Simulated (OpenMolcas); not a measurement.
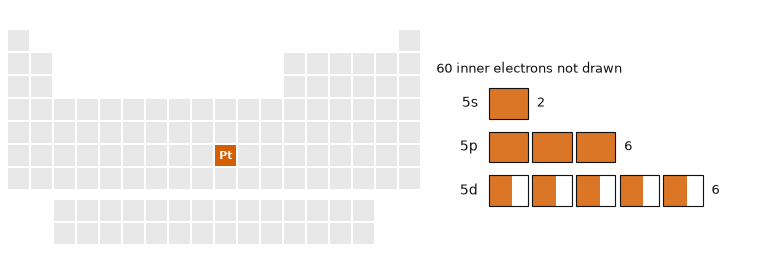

**Figure 1.** Left, the place of platinum in the periodic table; right, the outer shells of the leading configuration of the lowest level: a box for each of the 2l + 1 orbitals, shaded by the share of the shell that is filled, with the electron count at the right.

## Multiconfigurational calculation for Pt⁴⁺

- system: Pt⁴⁺.
- method: state-averaged SS-CASPT2, IPEA shift 0.6, sigma2 shift 0.05 hartree, closed shells 5s 5p correlated, active space 6 electrons in the shell 5d, basis ANO-R3, X2C scalar Hamiltonian, spin-orbit coupling by RASSI with atomic mean-field integrals (OpenMolcas)

### Input
```
&GATEWAY
Coord
1

Pt 0.0 0.0 0.0
Basis=ANO-R3
Group=XYZ
NoMove
AngMom=0.0 0.0 0.0
AMFI
&SEWARD
&RASSCF
FileOrb=start.orb
Symmetry=1
Spin=5
nActEl=6 0 0
Inactive=15 19
Ras2=5 0
CIRoot=5 5 1
SDav=5
CIMx=300
Iter=120 100
PrWF=0.3
OrbListing=Nothing
MaxOrb=0
Atom
>>> COPY $Project.JobIph JOB001
&RASSCF
FileOrb=start.orb
Symmetry=1
Spin=3
nActEl=6 0 0
Inactive=15 19
Ras2=5 0
CIRoot=45 45 1
SDav=45
CIMx=300
Iter=120 100
PrWF=0.3
OrbListing=Nothing
MaxOrb=0
Atom
CIOnly
>>> COPY $Project.JobIph JOB002
&RASSCF
FileOrb=start.orb
Symmetry=1
Spin=1
nActEl=6 0 0
Inactive=15 19
Ras2=5 0
CIRoot=50 50 1
SDav=50
CIMx=300
Iter=120 100
PrWF=0.3
OrbListing=Nothing
MaxOrb=0
Atom
CIOnly
>>> COPY $Project.JobIph JOB003
&RASSI
NrOfJobIphs=3 5 45 50
1 2 3 4 5
1 2 3 4 5 6 7 8 9 10 11 12 13 14 15 16 17 18 19 20 21 22 23 24 25 26 27
28 29 30 31 32 33 34 35 36 37 38 39 40 41 42 43 44 45
1 2 3 4 5 6 7 8 9 10 11 12 13 14 15 16 17 18 19 20 21 22 23 24 25 26 27
28 29 30 31 32 33 34 35 36 37 38 39 40 41 42 43 44 45 46 47 48 49 50
IphNames
JOB001
JOB002
JOB003
EJob
SpinOrbit
DIPRint=1.0
SOCoupling=1000.0
Subsets=2
MEES
Property=10
'ANGMOM' 1 'ANGMOM' 2 'ANGMOM' 3 'MLTPL  1' 1 'MLTPL  1' 2 'MLTPL  1' 3
'AMFI' 1 'AMFI' 2 'AMFI' 3 'MLTPL  2' 6
SOProperty=3
'ANGMOM' 1 'ANGMOM' 2 'ANGMOM' 3
>>> COPY JOB001 $Project.JobIph
&CASPT2
Multistate=5 1 2 3 4 5
Frozen=14 16
IPEA=0.6
Sig2=0.05
MaxIter=60
WThr=0.0 0.3 0.05
PrWF=0.5
NoMix
>>> COPY JOB002 $Project.JobIph
&CASPT2
Multistate=45 1 2 3 4 5 6 7 8 9 10 11 12 13 14 15 16 17 18 19 20 21 22
23 24 25 26 27 28 29 30 31 32 33 34 35 36 37 38 39 40 41 42 43 44 45
Frozen=14 16
IPEA=0.6
Sig2=0.05
MaxIter=60
WThr=0.0 0.3 0.05
PrWF=0.5
NoMix
>>> COPY JOB003 $Project.JobIph
&CASPT2
Multistate=50 1 2 3 4 5 6 7 8 9 10 11 12 13 14 15 16 17 18 19 20 21 22
23 24 25 26 27 28 29 30 31 32 33 34 35 36 37 38 39 40 41 42 43 44 45 46
47 48 49 50
Frozen=14 16
IPEA=0.6
Sig2=0.05
MaxIter=60
WThr=0.0 0.3 0.05
PrWF=0.5
NoMix
```

The file start.orb holds starting orbitals from an earlier step. A driver script formed the levels outside the program, from RASSI's spin-orbit matrix and the CASPT2 energies (for multi-state variants, the effective Hamiltonian), averaged over the components of each term or state. The log and the time are those of the CASPT2 step.

Hardware: 1 thread of Arm Neoverse V2, 24 GiB of memory available, shared host.

Launched with:
```bash
OMP_NUM_THREADS=1 MOLCAS_MEM=2252 MOLCAS_PROJECT=a pymolcas a.inp > a.log  # once for each step of the input, in one work folder
```

### Log (extracts)
```
--- CASPT2 ---
Orbital specifications:
      -----------------------

      Symmetry species                           1   2
                                                ag  au
      Frozen orbitals                           14  16
      Inactive orbitals                          1   3
      Active orbitals                            5   0
      Secondary orbitals                        37  52
      Deleted orbitals                           0   0
      Number of basis functions                 57  71
Type of calculation                        MS-CASPT2
      Fock operator                              state-specific
      IPEA shift                                 0.60
      Real shift                                 0.00
      Imaginary shift                            0.00
      Sigma^2 regularizer                        0.05
      The input orbitals will be transformed to quasi-canonical
Reference energy:      -18406.8130896571
      E2 (Non-variational):      -0.3955708539
      Shift correction:           0.0000000040
      E2 (Variational):          -0.3955708499
      Total energy:          -18407.2086605071
      Residual norm:              0.0000000560
      Reference weight:           0.95143
      Contributions to the CASPT2 correlation energy
      Active & Virtual Only:         -0.1016198871
      One Inactive Excited:          -0.1932579475
      Two Inactive Excited:          -0.1006930194
Reference energy:      -18406.8130896571
      E2 (Non-variational):      -0.3957116767
      Shift correction:           0.0000000042
      E2 (Variational):          -0.3957116725
      Total energy:          -18407.2088013296
      Residual norm:              0.0000000645
      Reference weight:           0.95125
      Contributions to the CASPT2 correlation energy
      Active & Virtual Only:         -0.1017625553
      One Inactive Excited:          -0.1932560462
      Two Inactive Excited:          -0.1006930751
::    CASPT2 Root  1     Total energy: -18407.20866051
::    CASPT2 Root  2     Total energy: -18407.20880133
::    CASPT2 Root  3     Total energy: -18407.20890550
::    CASPT2 Root  4     Total energy: -18407.20864069
::    CASPT2 Root  5     Total energy: -18407.20880874
::    MS-CASPT2 Root  1     Total energy: -18407.20891959
::    MS-CASPT2 Root  2     Total energy: -18407.20881999
::    MS-CASPT2 Root  3     Total energy: -18407.20880679
::    MS-CASPT2 Root  4     Total energy: -18407.20866930
::    MS-CASPT2 Root  5     Total energy: -18407.20860109
--- CASPT2 ---
Orbital specifications:
      -----------------------

      Symmetry species                           1   2
                                                ag  au
      Frozen orbitals                           14  16
      Inactive orbitals                          1   3
      Active orbitals                            5   0
      Secondary orbitals                        37  52
      Deleted orbitals                           0   0
      Number of basis functions                 57  71
Type of calculation                        MS-CASPT2
      Fock operator                              state-specific
      IPEA shift                                 0.60
      Real shift                                 0.00
      Imaginary shift                            0.00
      Sigma^2 regularizer                        0.05
      The input orbitals will be transformed to quasi-canonical
Reference energy:      -18406.7241633907
      E2 (Non-variational):      -0.4020185822
      Shift correction:           0.0000000542
      E2 (Variational):          -0.4020185280
      Total energy:          -18407.1261819187
      Residual norm:              0.0000008401
      Reference weight:           0.95080
      Contributions to the CASPT2 correlation energy
      Active & Virtual Only:         -0.1044671107
      One Inactive Excited:          -0.2002162825
      Two Inactive Excited:          -0.0973351889
Reference energy:      -18406.7241633907
      E2 (Non-variational):      -0.4019181753
      Shift correction:           0.0000000558
      E2 (Variational):          -0.4019181195
      Total energy:          -18407.1260815103
      Residual norm:              0.0000008614
      Reference weight:           0.95082
      Contributions to the CASPT2 correlation energy
      Active & Virtual Only:         -0.1044995378
      One Inactive Excited:          -0.2001348634
      Two Inactive Excited:          -0.0972837741
::    CASPT2 Root  1     Total energy: -18407.12618192
::    CASPT2 Root  2     Total energy: -18407.12608151
::    CASPT2 Root  3     Total energy: -18407.12621963
::    CASPT2 Root  4     Total energy: -18407.12589891
::    CASPT2 Root  5     Total energy: -18407.12597954
::    CASPT2 Root  6     Total energy: -18407.12621536
::    CASPT2 Root  7     Total energy: -18407.12603813
::    CASPT2 Root  8     Total energy: -18407.12621146
::    CASPT2 Root  9     Total energy: -18407.12614703
::    CASPT2 Root 10     Total energy: -18407.12685389
::    CASPT2 Root 11     Total energy: -18407.12655196
::    CASPT2 Root 12     Total energy: -18407.11859582
::    CASPT2 Root 13     Total energy: -18407.11859718
::    CASPT2 Root 14     Total energy: -18407.11860136
::    CASPT2 Root 15     Total energy: -18407.11585064
::    CASPT2 Root 16     Total energy: -18407.11567250
::    CASPT2 Root 17     Total energy: -18407.11597661
::    CASPT2 Root 18     Total energy: -18407.11621010
::    CASPT2 Root 19     Total energy: -18407.11582977
::    CASPT2 Root 20     Total energy: -18407.11599256
::    CASPT2 Root 21     Total energy: -18407.11585668
::    CASPT2 Root 22     Total energy: -18407.11065582
::    CASPT2 Root 23     Total energy: -18407.11067890
::    CASPT2 Root 24     Total energy: -18407.11056586
::    CASPT2 Root 25     Total energy: -18407.11062823
::    CASPT2 Root 26     Total energy: -18407.11082719
::    CASPT2 Root 27     Total energy: -18407.11067052
::    CASPT2 Root 28     Total energy: -18407.11083450
::    CASPT2 Root 29     Total energy: -18407.11044363
::    CASPT2 Root 30     Total energy: -18407.11087981
--- CASPT2 ---
Orbital specifications:
      -----------------------

      Symmetry species                           1   2
                                                ag  au
      Frozen orbitals                           14  16
      Inactive orbitals                          1   3
      Active orbitals                            5   0
      Secondary orbitals                        37  52
      Deleted orbitals                           0   0
      Number of basis functions                 57  71
Type of calculation                        MS-CASPT2
      Fock operator                              state-specific
      IPEA shift                                 0.60
      Real shift                                 0.00
      Imaginary shift                            0.00
      Sigma^2 regularizer                        0.05
      The input orbitals will be transformed to quasi-canonical
Reference energy:      -18406.6797002575
      E2 (Non-variational):      -0.4084954052
      Shift correction:           0.0000000029
      E2 (Variational):          -0.4084954023
      Total energy:          -18407.0881956598
      Residual norm:              0.0000000374
      Reference weight:           0.94919
      Contributions to the CASPT2 correlation energy
      Active & Virtual Only:         -0.1075910424
      One Inactive Excited:          -0.2050733082
      Two Inactive Excited:          -0.0958310546
Reference energy:      -18406.6797002575
      E2 (Non-variational):      -0.4082951378
      Shift correction:           0.0000000029
      E2 (Variational):          -0.4082951348
      Total energy:          -18407.0879953924
      Residual norm:              0.0000000376
      Reference weight:           0.94926
      Contributions to the CASPT2 correlation energy
      Active & Virtual Only:         -0.1075077124
      One Inactive Excited:          -0.2049129258
      Two Inactive Excited:          -0.0958744996
::    CASPT2 Root  1     Total energy: -18407.08819566
::    CASPT2 Root  2     Total energy: -18407.08799539
::    CASPT2 Root  3     Total energy: -18407.08842620
::    CASPT2 Root  4     Total energy: -18407.08744554
::    CASPT2 Root  5     Total energy: -18407.08719263
::    CASPT2 Root  6     Total energy: -18407.08695674
::    CASPT2 Root  7     Total energy: -18407.08734469
::    CASPT2 Root  8     Total energy: -18407.08781999
::    CASPT2 Root  9     Total energy: -18407.08821102
::    CASPT2 Root 10     Total energy: -18407.08723944
::    CASPT2 Root 11     Total energy: -18407.08702864
::    CASPT2 Root 12     Total energy: -18407.08763736
::    CASPT2 Root 13     Total energy: -18407.08738284
::    CASPT2 Root 14     Total energy: -18407.08275216
::    CASPT2 Root 15     Total energy: -18407.08258242
::    CASPT2 Root 16     Total energy: -18407.08192378
::    CASPT2 Root 17     Total energy: -18407.08320394
::    CASPT2 Root 18     Total energy: -18407.08299070
::    CASPT2 Root 19     Total energy: -18407.08319742
::    CASPT2 Root 20     Total energy: -18407.08281161
::    CASPT2 Root 21     Total energy: -18407.08330804
::    CASPT2 Root 22     Total energy: -18407.08343855
::    CASPT2 Root 23     Total energy: -18407.06525145
::    CASPT2 Root 24     Total energy: -18407.05772804
::    CASPT2 Root 25     Total energy: -18407.05791247
::    CASPT2 Root 26     Total energy: -18407.05772716
::    CASPT2 Root 27     Total energy: -18407.05784071
::    CASPT2 Root 28     Total energy: -18407.05796074
::    CASPT2 Root 29     Total energy: -18407.03928058
::    CASPT2 Root 30     Total energy: -18407.03994405
```

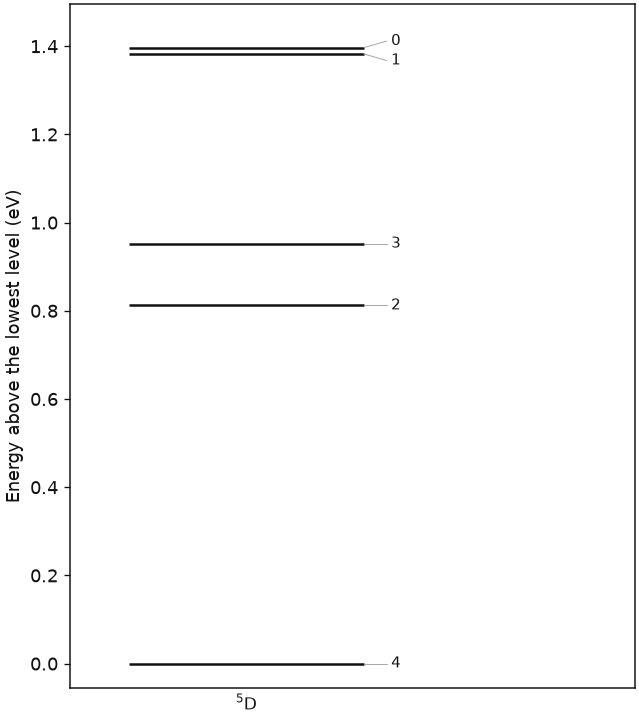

**Figure 2.** Level diagram of Pt⁴⁺ (platinum, Z = 78). The lowest level is 5d⁶ ⁵D₄. The first excited level, 5d⁶ ⁵D₂, lies at 0.812 eV. The ground term spreads over 1.40 eV in the order J = 4, 2, 3, 1, 0, an irregular order. All levels drawn have even parity, so no electric dipole line joins them. The leading LS term holds 77 % of a level on average, 80 % of the ground level. The ground level has g = 1.444. Spin-orbit coupling puts the ground level 1.27 eV below the lowest spin-free term.

```csv
Configuration,Level,E (eV),LS purity (%)
5d⁶,⁵D₄,0,80
5d⁶,⁵D₂,0.8119,58
5d⁶,⁵D₃,0.9518,91
5d⁶,⁵D₁,1.382,81
5d⁶,⁵D₀,1.397,74
```

### Results in brief

```
                                 quantity                                                     value
                                  outcome  converged; degenerate states are split by up to 332 cm⁻¹
                             lowest level                                                   5d⁶ ⁵D₄
                      first excited level                                       5d⁶ ⁵D₂, 6,548 cm⁻¹
      energy of the lowest spin-free term                                      −18407.20876 hartree
    energy of the lowest spin-orbit level                                      −18407.25536 hartree
                CASPT2 correlation energy                                           −0.3957 hartree
largest spread among components of a term                                                332.5 cm⁻¹
                  lowest reference weight                                                     0.937
                                wall time                                                      70 s
```

### Remarks

The components of ¹G, which symmetry makes degenerate, are split by 332 cm⁻¹ in CASPT2, and those of 11 more by over 50 cm⁻¹. This is an artefact; the levels of such states rest on averages and are uncertain by about as much. The run is of multi-state type; this report uses its single-state energies. Caveats: only configurations of the active space are included.
